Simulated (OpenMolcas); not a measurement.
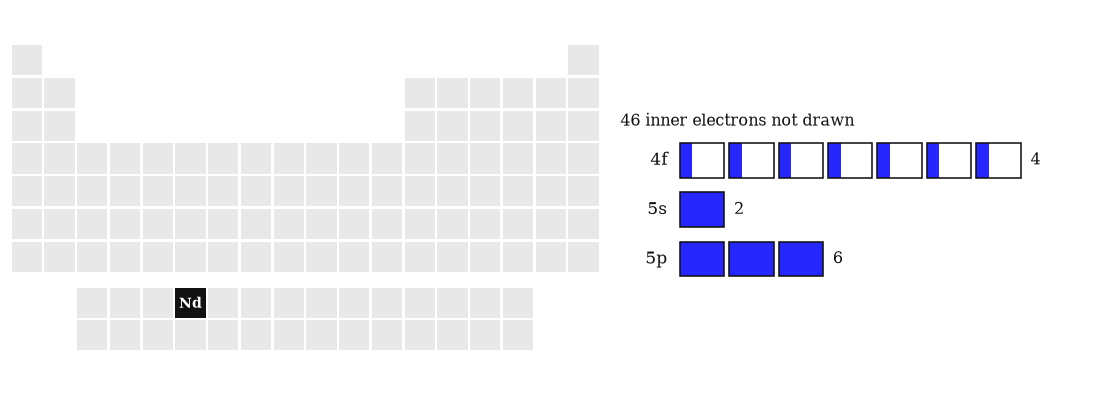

Fig. 1: Left, the place of neodymium in the periodic table; right, the outer shells of the leading configuration of the lowest level: a box for each of the 2l + 1 orbitals, shaded by the share of the shell that is filled, with the electron count at the right.

## Multiconfigurational calculation: Nd²⁺ (part 1 of 2)

System: Nd²⁺, among 8 point charges of −0.5 e at 2.83 Å, hexagonal bipyramid (D6h), axial distortion 1.03, whose field is part of the energies.
Method: state-averaged CASSCF, active space 4 electrons in the shell 4f, basis ANO-RCC-VDZP, DKH2 scalar Hamiltonian, spin-orbit coupling by RASSI with atomic mean-field integrals (OpenMolcas).

Log (extracts):
```
--- SEWARD ---
Basis set label: ND.ANO-RCC...7S6P4D2F1G.

      Electronic valence basis set:
      ------------------
      Associated Effective Charge  60.000000 au
      Associated Actual Charge     60.000000 au
      Nuclear Model: Point charge

      Shell  nPrim  nBasis  Cartesian Spherical Contaminant
         s      25       7        X
         p      22       6        X
         d      15       4                 X
         f      11       2                 X
         g       4       1                 X
                  Relativistic Douglas-Kroll-Hess integrals:
                    - DKH order of Hamiltonian: 2
                    - DKH order of Properties : 0
                  Atomic mean-field integrals
--- RASSCF ---
Wave function specifications:
      -----------------------------

      Number of closed shell electrons          54
      Number of electrons in active shells       4
      Max number of holes in RAS1 space          0
      Max nr of electrons in RAS3 space          0
      Number of inactive orbitals               27
      Number of active orbitals                  7
      Number of secondary orbitals              34
      Spin quantum number                      2.0
      State symmetry                             1
Orbital specifications:
      -----------------------

      Symmetry species                           1   2
                                                ag  au
      Frozen orbitals                            0   0
      Inactive orbitals                         15  12
      Active orbitals                            0   7
      RAS1 orbitals                              0   0
      RAS2 orbitals                              0   7
      RAS3 orbitals                              0   0
      Secondary orbitals                        21  13
      Deleted orbitals                           0   0
      Number of basis functions                 36  32
      Number of CSFs                            35
      Number of root(s) required                35
      Iter CI   SX   CI       RASSCF       Energy    max ROT     max BLB   max BLB  Level Ln srch  Step   QN
          iter iter root      energy       change     param      element    value   shift minimum  type update
 Nr of preliminary CI iterations:   1
      Total energies have been shifted. Add                -9000.00 au
        1   1    7    0  -616.88262458    0.00E+00  -3.43E-02   12  25 2  4.70E-02*  0.73   0.00    SX    NO
        2   1    7    0  -616.89110089   -8.48E-03*  7.57E-03   11  24 1 -2.74E-02*  0.64   0.00    SX    NO
        3   1    7    0  -616.89204685   -9.46E-04* -4.34E-03   14  27 1  6.45E-03*  0.66   0.00    SX    NO
        4   1    6    0  -616.89218545   -1.39E-04* -1.04E-03   12  25 1 -3.39E-03*  0.65   0.00    SX    NO
        5   1    6    0  -616.89220582   -2.04E-05* -4.24E-04   10  23 1  9.76E-04*  0.66   0.81    QN   YES
        6   1    5    0  -616.89220926   -3.44E-06*  1.93E-04   10  20 2  4.49E-04*  0.66   1.29    QN   YES
        7   1    4    0  -616.89220967   -4.10E-07*  4.51E-05   10  20 2  1.07E-04*  0.66   1.13    QN   YES
        8   1    4    0  -616.89220969   -1.55E-08*  6.11E-06   15  16 1 -2.13E-05   0.66   1.14    QN   YES
        9   1    3    0  -616.89220969   -6.98E-10   2.35E-06   15  16 1 -8.64E-06   0.66   1.27    QN   YES
      Convergence after  9 iterations
       10   1    3    0  -616.89220969   -8.00E-11   2.35E-06   12  22 2 -1.48E-06   0.66   1.27    QN   YES
      Natural orbitals and occupation numbers for root  1
      sym 2:   0.561185   0.438817   0.999997   0.003555   0.996445   0.559908   0.440092
      Natural orbitals and occupation numbers for root  2
      sym 2:   0.561177   0.559904   0.996446   0.003554   0.999998   0.438823   0.440098
      Natural orbitals and occupation numbers for root  3
      sym 2:   0.538695   0.499099   0.501979   0.995402   0.501978   0.499099   0.463747
::    RASSCF root number  1 Total energy:  -9616.95325609
::    RASSCF root number  2 Total energy:  -9616.95325609
::    RASSCF root number  3 Total energy:  -9616.95315758
::    RASSCF root number  4 Total energy:  -9616.95315346
::    RASSCF root number  5 Total energy:  -9616.95313843
::    RASSCF root number  6 Total energy:  -9616.95313843
::    RASSCF root number  7 Total energy:  -9616.95300058
::    RASSCF root number  8 Total energy:  -9616.95279089
::    RASSCF root number  9 Total energy:  -9616.95265573
::    RASSCF root number 10 Total energy:  -9616.95265573
::    RASSCF root number 11 Total energy:  -9616.95251355
::    RASSCF root number 12 Total energy:  -9616.95251355
::    RASSCF root number 13 Total energy:  -9616.95246090
::    RASSCF root number 14 Total energy:  -9616.89249768
::    RASSCF root number 15 Total energy:  -9616.89249768
::    RASSCF root number 16 Total energy:  -9616.89245752
::    RASSCF root number 17 Total energy:  -9616.89245752
::    RASSCF root number 18 Total energy:  -9616.89234457
::    RASSCF root number 19 Total energy:  -9616.89222377
::    RASSCF root number 20 Total energy:  -9616.89175997
::    RASSCF root number 21 Total energy:  -9616.89164105
::    RASSCF root number 22 Total energy:  -9616.85780416
::    RASSCF root number 23 Total energy:  -9616.85776174
::    RASSCF root number 24 Total energy:  -9616.85776174
::    RASSCF root number 25 Total energy:  -9616.85765562
::    RASSCF root number 26 Total energy:  -9616.85765562
::    RASSCF root number 27 Total energy:  -9616.85731737
::    RASSCF root number 28 Total energy:  -9616.85731737
::    RASSCF root number 29 Total energy:  -9616.85722608
::    RASSCF root number 30 Total energy:  -9616.85711270
--- RASSCF ---
Wave function specifications:
      -----------------------------

      Number of closed shell electrons          54
      Number of electrons in active shells       4
      Max number of holes in RAS1 space          0
      Max nr of electrons in RAS3 space          0
      Number of inactive orbitals               27
      Number of active orbitals                  7
      Number of secondary orbitals              34
      Spin quantum number                      1.0
      State symmetry                             1
Orbital specifications:
      -----------------------

      Symmetry species                           1   2
                                                ag  au
      Frozen orbitals                            0   0
      Inactive orbitals                         15  12
      Active orbitals                            0   7
      RAS1 orbitals                              0   0
      RAS2 orbitals                              0   7
      RAS3 orbitals                              0   0
      Secondary orbitals                        21  13
      Deleted orbitals                           0   0
      Number of basis functions                 36  32
      Number of CSFs                           210
      Number of root(s) required               162
      Iter CI   SX   CI       RASSCF       Energy    max ROT     max BLB   max BLB  Level Ln srch  Step   QN
          iter iter root      energy       change     param      element    value   shift minimum  type update
 Nr of preliminary CI iterations:   1
        1   1    0    0 -9616.81021654    0.00E+00   0.00E+00   15  28 2 -7.60E-03*  0.00   0.00    SX    NO
      Natural orbitals and occupation numbers for root  1
      sym 2:   0.546992   0.577103   0.601861   0.557756   0.601861   0.577103   0.537324
      Natural orbitals and occupation numbers for root  2
      sym 2:   0.539050   0.576420   0.592812   0.598186   0.600238   0.545577   0.547718
      Natural orbitals and occupation numbers for root  3
      sym 2:   0.547814   0.577464   0.600201   0.545160   0.592838   0.597558   0.538965
::    RASSCF root number  1 Total energy:  -9616.88124027
::    RASSCF root number  2 Total energy:  -9616.88122224
::    RASSCF root number  3 Total energy:  -9616.88122224
::    RASSCF root number  4 Total energy:  -9616.88117151
::    RASSCF root number  5 Total energy:  -9616.88117151
::    RASSCF root number  6 Total energy:  -9616.88110023
::    RASSCF root number  7 Total energy:  -9616.88109554
::    RASSCF root number  8 Total energy:  -9616.88101688
::    RASSCF root number  9 Total energy:  -9616.88101688
::    RASSCF root number 10 Total energy:  -9616.88094945
::    RASSCF root number 11 Total energy:  -9616.88094945
::    RASSCF root number 12 Total energy:  -9616.88094828
::    RASSCF root number 13 Total energy:  -9616.88094828
::    RASSCF root number 14 Total energy:  -9616.88091604
::    RASSCF root number 15 Total energy:  -9616.88091542
::    RASSCF root number 16 Total energy:  -9616.86153744
::    RASSCF root number 17 Total energy:  -9616.86153744
::    RASSCF root number 18 Total energy:  -9616.86143270
::    RASSCF root number 19 Total energy:  -9616.86143270
::    RASSCF root number 20 Total energy:  -9616.86123150
::    RASSCF root number 21 Total energy:  -9616.86118660
::    RASSCF root number 22 Total energy:  -9616.86074689
::    RASSCF root number 23 Total energy:  -9616.86074689
::    RASSCF root number 24 Total energy:  -9616.86037189
::    RASSCF root number 25 Total energy:  -9616.86037189
::    RASSCF root number 26 Total energy:  -9616.86022912
::    RASSCF root number 27 Total energy:  -9616.85372252
::    RASSCF root number 28 Total energy:  -9616.85372252
::    RASSCF root number 29 Total energy:  -9616.85363803
::    RASSCF root number 30 Total energy:  -9616.85354740
--- RASSCF ---
Wave function specifications:
      -----------------------------

      Number of closed shell electrons          54
      Number of electrons in active shells       4
      Max number of holes in RAS1 space          0
      Max nr of electrons in RAS3 space          0
      Number of inactive orbitals               27
      Number of active orbitals                  7
      Number of secondary orbitals              34
      Spin quantum number                      0.0
      State symmetry                             1
Orbital specifications:
      -----------------------

      Symmetry species                           1   2
                                                ag  au
      Frozen orbitals                            0   0
      Inactive orbitals                         15  12
      Active orbitals                            0   7
      RAS1 orbitals                              0   0
      RAS2 orbitals                              0   7
      RAS3 orbitals                              0   0
      Secondary orbitals                        21  13
      Deleted orbitals                           0   0
      Number of basis functions                 36  32
      Number of CSFs                           196
      Number of root(s) required               162
      Iter CI   SX   CI       RASSCF       Energy    max ROT     max BLB   max BLB  Level Ln srch  Step   QN
          iter iter root      energy       change     param      element    value   shift minimum  type update
 Nr of preliminary CI iterations:   1
        1   1    0    0 -9616.74930969    0.00E+00   0.00E+00   15  28 2 -1.33E-02*  0.00   0.00    SX    NO
      Natural orbitals and occupation numbers for root  1
      sym 2:   0.483038   0.685162   0.420117   0.947288   0.420117   0.685162   0.359116
      Natural orbitals and occupation numbers for root  2
      sym 2:   0.475953   0.608534   0.755462   0.675327   0.217144   0.872908   0.394672
      Natural orbitals and occupation numbers for root  3
      sym 2:   0.562859   0.630279   0.230360   0.877287   0.723793   0.649203   0.326219
::    RASSCF root number  1 Total energy:  -9616.83761476
::    RASSCF root number  2 Total energy:  -9616.83759986
::    RASSCF root number  3 Total energy:  -9616.83759986
::    RASSCF root number  4 Total energy:  -9616.83755861
::    RASSCF root number  5 Total energy:  -9616.83755861
::    RASSCF root number  6 Total energy:  -9616.83752378
::    RASSCF root number  7 Total energy:  -9616.83733780
::    RASSCF root number  8 Total energy:  -9616.83725820
::    RASSCF root number  9 Total energy:  -9616.83725820
::    RASSCF root number 10 Total energy:  -9616.83708122
::    RASSCF root number 11 Total energy:  -9616.83708122
::    RASSCF root number 12 Total energy:  -9616.83683918
::    RASSCF root number 13 Total energy:  -9616.83683139
::    RASSCF root number 14 Total energy:  -9616.83651764
::    RASSCF root number 15 Total energy:  -9616.83651764
::    RASSCF root number 16 Total energy:  -9616.83612151
::    RASSCF root number 17 Total energy:  -9616.83612151
::    RASSCF root number 18 Total energy:  -9616.82418240
::    RASSCF root number 19 Total energy:  -9616.82418240
::    RASSCF root number 20 Total energy:  -9616.82381354
::    RASSCF root number 21 Total energy:  -9616.82381354
::    RASSCF root number 22 Total energy:  -9616.82370851
::    RASSCF root number 23 Total energy:  -9616.81453715
::    RASSCF root number 24 Total energy:  -9616.81446211
::    RASSCF root number 25 Total energy:  -9616.81423547
::    RASSCF root number 26 Total energy:  -9616.81423547
::    RASSCF root number 27 Total energy:  -9616.81388086
::    RASSCF root number 28 Total energy:  -9616.81388086
::    RASSCF root number 29 Total energy:  -9616.81319594
::    RASSCF root number 30 Total energy:  -9616.81319594
```

(Continued in part 2.) Outcome of the run: converged.

The OpenMolcas run behind this needed 56 s of wall time on one thread (processor not recorded).
